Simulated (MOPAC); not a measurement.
# C8H16 (SMILES C[C@@H]1CCC[C@@H](C)C1): PM6-DH2

Aim: the adiabatic ionisation energy of C8H16 at PM6-DH2, from 2 runs. 

Program for the calculation: MOPAC 23.2.5.

14 further runs of the same task are left out: 14 set aside as unsound or not needed.

**What was measured.**

From CRC Handbook of Chemistry and Physics, for the gas at 298.15 K: heat of formation -42.2 kcal/mol.

How close the calculation comes is told below.

### 1 The molecule

C8H16: 24 atoms, total charge 0, spin state singlet. SMILES: `C[C@@H]1CCC[C@@H](C)C1`. All atoms were displaced at random from a relaxed shape. The run starts from this shape.

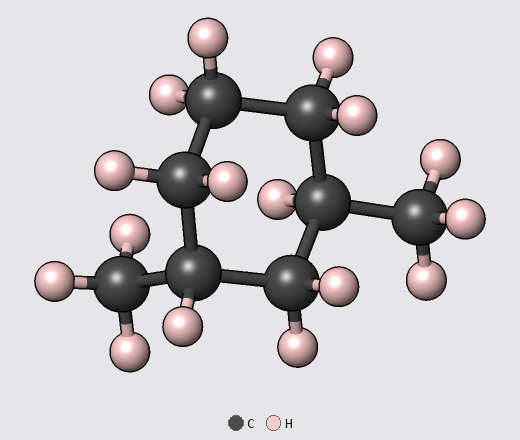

The structure, seen from a chosen angle (carbon dark grey, hydrogen pink).

### 2 A structure relaxation at PM6-DH2

job.mop reads:

```
PM6-DH2 EF CYCLES=300 GRADIENTS GNORM=0.05 PRECISE DISP THREADS=1 AUX(PRECISION=6)
PM6-DH2 optimise
C[C@@H]1CCC[C@@H](C)C1
C      0.286363 +1    -2.309749 +1    -0.164202 +1
C      0.363829 +1    -1.180355 +1     0.867886 +1
C     -1.038172 +1    -0.710799 +1     1.327813 +1
C     -1.779344 +1     0.045000 +1     0.243344 +1
C     -0.960307 +1     1.264632 +1    -0.229953 +1
C      0.417790 +1     0.829832 +1    -0.764565 +1
C      1.251319 +1     2.011952 +1    -1.189488 +1
C      1.155190 +1     0.034160 +1     0.357349 +1
H     -0.207712 +1    -3.157034 +1     0.257004 +1
H     -0.196464 +1    -1.985871 +1    -1.065647 +1
H      1.304026 +1    -2.618056 +1    -0.409252 +1
H      0.888479 +1    -1.562081 +1     1.744666 +1
H     -0.922339 +1    -0.070930 +1     2.178318 +1
H     -1.618698 +1    -1.580077 +1     1.607905 +1
H     -1.956512 +1    -0.597570 +1    -0.642721 +1
H     -2.730014 +1     0.367053 +1     0.607020 +1
H     -1.467593 +1     1.797565 +1    -1.005057 +1
H     -0.811264 +1     1.922822 +1     0.589160 +1
H      0.266491 +1     0.162344 +1    -1.613327 +1
H      2.219118 +1     1.698796 +1    -1.566613 +1
H      1.392709 +1     2.691719 +1    -0.350366 +1
H      0.714078 +1     2.558640 +1    -1.994819 +1
H      2.135186 +1    -0.291529 +1    -0.019959 +1
H      1.333349 +1     0.725223 +1     1.173112 +1
```

On the command line:

```sh
$ mopac job.mop
```

job.out:

```text
MOPAC v23.2.5
PM6-DH2 CALCULATION RESULTS
[...]
 *  GNORM      - EXIT WHEN GRADIENT NORM DROPS BELOW 0.050
[...]
           Empirical Formula: C8 H16  =    24 atoms
      MOLECULAR POINT GROUP   :   C1
[...]
 CYCLE:     1 TIME:   0.008 TIME LEFT:  2.00D  GRAD.:    92.429 HEAT: -36.42412
[...]
 CYCLE:    53 TIME:   0.008 TIME LEFT:  2.00D  GRAD.:     0.047 HEAT: -41.50348
[...]
     SCF FIELD WAS ACHIEVED
[...]
                              SUM =        -41.50348 KCAL/MOL = FINAL HEAT OF FORMATION
          TOTAL ENERGY            =      -1198.70613 EV
          ELECTRONIC ENERGY       =      -6857.67471 EV
          CORE-CORE REPULSION     =       5658.96859 EV
          COSMO AREA              =        166.56 SQUARE ANGSTROMS
          COSMO VOLUME            =        172.58 CUBIC ANGSTROMS
          GRADIENT NORM           =          0.04727          =       0.00965 PER ATOM
          IONIZATION POTENTIAL    =         10.475546 EV
          HOMO LUMO ENERGIES (EV) =        -10.476  4.064
          NO. OF FILLED LEVELS    =         24
          MOLECULAR WEIGHT        =        112.2144         POINT GROUP:  C1
[...]
              NET ATOMIC CHARGES AND DIPOLE CONTRIBUTIONS
  ATOM NO.   TYPE          CHARGE      No. of ELECS.   s-Pop       p-Pop
    1          C          -0.495224        4.4952     1.08783     3.40739
    2          C           0.002393        3.9976     1.08220     2.91540
    3          C          -0.291313        4.2913     1.09244     3.19887
    4          C          -0.237482        4.2375     1.08408     3.15340
    5          C          -0.293808        4.2938     1.09243     3.20138
    6          C           0.009033        3.9910     1.08096     2.91001
    7          C          -0.509417        4.5094     1.08922     3.42020
    8          C          -0.327946        4.3279     1.09832     3.22963
    9          H           0.145292        0.8547     0.85471
   10          H           0.154259        0.8457     0.84574
   11          H           0.145741        0.8543     0.85426
   12          H           0.102524        0.8975     0.89748
[...]
 DIPOLE           X         Y         Z       TOTAL
 POINT-CHG.    -0.002    -0.067     0.038     0.078
 HYBRID         0.035     0.107    -0.056     0.126
 SUM            0.033     0.040    -0.017     0.055
[...]
 * JOB ENDED NORMALLY *
[...]
```

Wall time 0.34 s (1 thread of Arm Neoverse V1, shared host).

The path in brief:

```tsv
step	energy from the first frame kept (eV)	largest force (eV/Å)
0	0.0000	1.3582
3	-0.1924	0.4511
6	-0.2101	0.2894
9	-0.2152	0.0674
12	-0.2176	0.1543
15	-0.2190	0.0760
18	-0.2196	0.0663
21	-0.2200	0.0273
24	-0.2201	0.0183
27	-0.2202	0.0091
30	-0.2202	0.0076
33	-0.2202	0.0045
36	-0.2202	0.0036
39	-0.2202	0.0027
42	-0.2203	0.0015
45	-0.2203	0.0027
48	-0.2203	0.0013
51	-0.2203	0.0012
52	-0.2203	0.0010
```

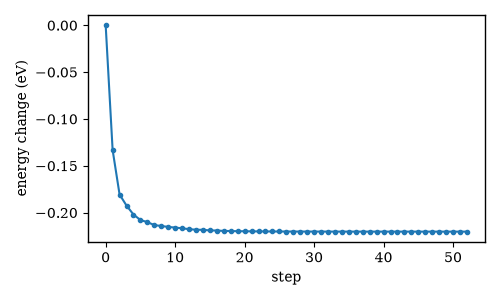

Energy along the run.

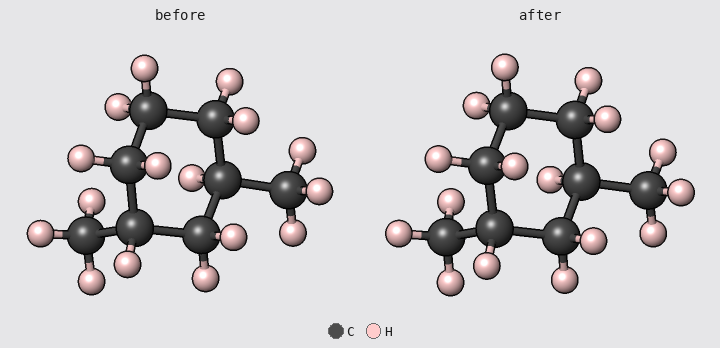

Before and after, at one scale.

After the run. Some bond lengths: C1–C2 1.533 Å, C2–C3 1.543 Å, C3–C4 1.534 Å, C4–C5 1.534 Å, C5–C6 1.542 Å, C6–C7 1.533 Å, C2–C8 1.542 Å, C6–C8 1.542 Å, C1–H9 1.094 Å, C1–H10 1.096 Å, C1–H11 1.095 Å, C2–H12 1.120 Å, C3–H13 1.107 Å, C3–H14 1.105 Å, C4–H15 1.107 Å, C4–H16 1.106 Å. Some angles: C1–C2–C3 111.7°, C1–C2–C8 111.7°, C3–C2–C8 110.6°, C2–C3–C4 112.6°, C3–C4–C5 111.4°, C4–C5–C6 110.9°, C5–C6–C7 110.6°, C5–C6–C8 110.4°, C7–C6–C8 110.6°, C2–C8–C6 112.5°.

### 3 The doublet cation: a geometry optimisation at PM6-DH2

input.mop reads:

```
DOUBLET CYCLES=300 CHARGE=1 DISP GNORM=0.05 PM6-DH2 AUX(PRECISION=6) T=10M THREADS=1
C8H16

C 0.307141 1 -2.302667 1 -0.157999 1
C 0.365716 1 -1.172746 1 0.876995 1
C -1.045708 1 -0.733935 1 1.321519 1
C -1.786167 1 0.059889 1 0.237591 1
C -0.962324 1 1.263293 1 -0.237089 1
C 0.423450 1 0.814464 1 -0.743381 1
C 1.248016 1 2.022746 1 -1.203360 1
C 1.170874 1 0.035875 1 0.357263 1
H -0.229896 1 -3.172966 1 0.231943 1
H -0.206088 1 -1.984022 1 -1.072492 1
H 1.310700 1 -2.632528 1 -0.444626 1
H 0.896773 1 -1.568099 1 1.780328 1
H -0.958219 1 -0.115153 1 2.235174 1
H -1.641174 1 -1.619755 1 1.608563 1
H -2.014173 1 -0.601225 1 -0.620668 1
H -2.762903 1 0.402773 1 0.626464 1
H -1.502635 1 1.798452 1 -1.038538 1
H -0.845031 1 1.988824 1 0.589409 1
H 0.275982 1 0.134051 1 -1.618377 1
H 2.226247 1 1.714388 1 -1.586806 1
H 1.425259 1 2.729845 1 -0.386007 1
H 0.740256 1 2.569543 1 -2.004662 1
H 2.150209 1 -0.303519 1 -0.025367 1
H 1.393539 1 0.712649 1 1.203503 1
```

On the command line:

```sh
$ mopac input.mop
```

input.out:

```text
MOPAC v23.2.5
PM6-DH2 CALCULATION RESULTS
[...]
 *  GNORM      - EXIT WHEN GRADIENT NORM DROPS BELOW 0.050
[...]
           Empirical Formula: C8 H16  =    24 atoms
      MOLECULAR POINT GROUP   :   C1
[...]
 CYCLE:     1 TIME:   0.055 TIME LEFT: 10.00M  GRAD.:   147.497 HEAT:  192.0616
[...]
 CYCLE:    91 TIME:   0.008 TIME LEFT:  9.99M  GRAD.:     0.080 HEAT:  177.6153
[...]
     SCF FIELD WAS ACHIEVED
[...]
                              SUM =        177.61526 KCAL/MOL = FINAL HEAT OF FORMATION
          TOTAL ENERGY            =      -1189.19727 EV
          ELECTRONIC ENERGY       =      -6803.27843 EV
          CORE-CORE REPULSION     =       5614.08116 EV
          COSMO AREA              =        167.58 SQUARE ANGSTROMS
          COSMO VOLUME            =        174.18 CUBIC ANGSTROMS
          GRADIENT NORM           =          0.07987          =       0.01630 PER ATOM
          IONIZATION POTENTIAL    =         14.805455 EV
          ALPHA SOMO LUMO (EV)    =        -14.805 -4.668
          BETA  SOMO LUMO (EV)    =        -15.621 -7.507
          NO. OF ALPHA ELECTRONS  =         24
          NO. OF BETA  ELECTRONS  =         23
          MOLECULAR WEIGHT        =        112.2144         POINT GROUP:  C1
[...]
              NET ATOMIC CHARGES AND DIPOLE CONTRIBUTIONS
  ATOM NO.   TYPE          CHARGE      No. of ELECS.   s-Pop       p-Pop
    1          C          -0.496024        4.4960     1.08738     3.40864
    2          C          -0.071922        4.0719     1.08735     2.98457
    3          C          -0.284622        4.2846     1.09541     3.18921
    4          C          -0.233445        4.2334     1.08668     3.14677
    5          C          -0.377571        4.3776     1.09839     3.27918
    6          C           0.215370        3.7846     1.16231     2.62232
    7          C          -0.598563        4.5986     1.09375     3.50481
    8          C          -0.134270        4.1343     1.19119     2.94308
    9          H           0.188460        0.8115     0.81154
   10          H           0.165199        0.8348     0.83480
   11          H           0.172587        0.8274     0.82741
   12          H           0.204586        0.7954     0.79541
[...]
 DIPOLE           X         Y         Z       TOTAL
 POINT-CHG.     1.534     1.692    -0.834     2.431
 HYBRID         0.331     0.296    -0.112     0.458
 SUM            1.865     1.988    -0.946     2.886
[...]
                    (S**2)  =    0.755726
[...]
 * JOB ENDED NORMALLY *
[...]
```

It took 0.69 s on 1 thread of Arm Neoverse V1, shared host.

The path in brief:

```tsv
step	energy from the first frame kept (eV)	largest force (eV/Å)
0	0.0000	3.3591
4	-0.4988	1.2472
8	-0.5866	0.3088
12	-0.6131	0.3344
16	-0.6212	0.1260
20	-0.6233	0.0417
24	-0.6245	0.0396
28	-0.6252	0.0196
32	-0.6255	0.0146
36	-0.6258	0.0263
40	-0.6261	0.0119
44	-0.6263	0.0114
48	-0.6262	0.0204
52	-0.6264	0.0024
56	-0.6264	0.0023
60	-0.6264	0.0014
64	-0.6264	0.0021
68	-0.6265	0.0016
72	-0.6265	0.0043
76	-0.6265	0.0046
80	-0.6264	0.0057
84	-0.6264	0.0046
88	-0.6265	0.0034
90	-0.6265	0.0015
```

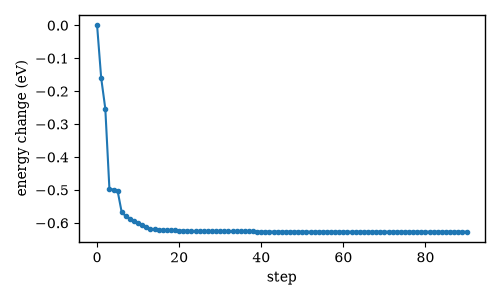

Energy along the run.

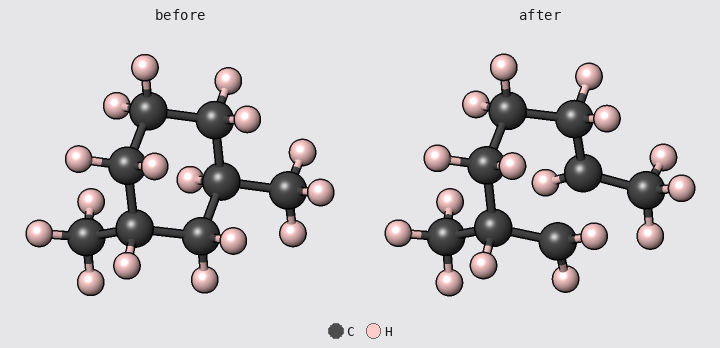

Before and after, at one scale.

After the run. Some bond lengths: C1–C2 1.524 Å, C2–C3 1.539 Å, C3–C4 1.532 Å, C4–C5 1.530 Å, C5–C6 1.483 Å, C6–C7 1.472 Å, C2–C8 1.482 Å, C1–H9 1.103 Å, C1–H10 1.098 Å, C1–H11 1.098 Å, C2–H12 1.154 Å, C3–H13 1.110 Å, C3–H14 1.113 Å, C4–H15 1.110 Å, C4–H16 1.113 Å, C5–H17 1.129 Å. Some angles: C1–C2–C3 113.1°, C1–C2–C8 114.0°, C3–C2–C8 113.0°, C2–C3–C4 112.5°, C3–C4–C5 111.8°, C4–C5–C6 113.5°, C5–C6–C7 119.0°, C1–C2–H12 106.9°, C3–C2–H12 106.3°, C8–C2–H12 102.6°. A long bond or contact: C6–C8 1.928 Å.

### 4 What came out

Level: PM6-DH2.

```
                                                               quantity           value
                                run 1, PM6-DH2: total energy at the end    -44.05164 Eh
                                          run 1, PM6-DH2: dipole moment          0.05 D
                                            run 1, PM6-DH2: HOMO energy       -10.48 eV
                                            run 1, PM6-DH2: LUMO energy         4.06 eV
                                          run 1, PM6-DH2: HOMO–LUMO gap        14.54 eV
                                      run 1, PM6-DH2: dispersion energy    -8.80 kJ/mol
                                      run 1, PM6-DH2: heat of formation  -41.5 kcal/mol
                                doublet cation: total energy at the end    -43.70219 Eh
                             doublet cation: HOMO energy (over α and β)       -14.80 eV
                             doublet cation: LUMO energy (over α and β)        -7.51 eV
                                      doublet cation: dispersion energy    -9.48 kJ/mol
                                      doublet cation: heat of formation  177.6 kcal/mol
                                                   doublet cation: ⟨S²⟩           0.756
adiabatic ionisation energy (to the doublet cation, no zero-point term)        9.502 eV
```

The adiabatic ionisation energy (to the doublet cation, no zero-point term) is 9.50 eV (219 kcal/mol). The optimisation (run 1, PM6-DH2) took 52 steps and changed the energy by -0.220 eV. The measured heat of formation at 298 K is -42.2 kcal/mol (CRC Handbook of Chemistry and Physics); the method is off by +0.7 kcal/mol. The optimisation (doublet cation) took 90 steps and changed the energy by -0.626 eV.
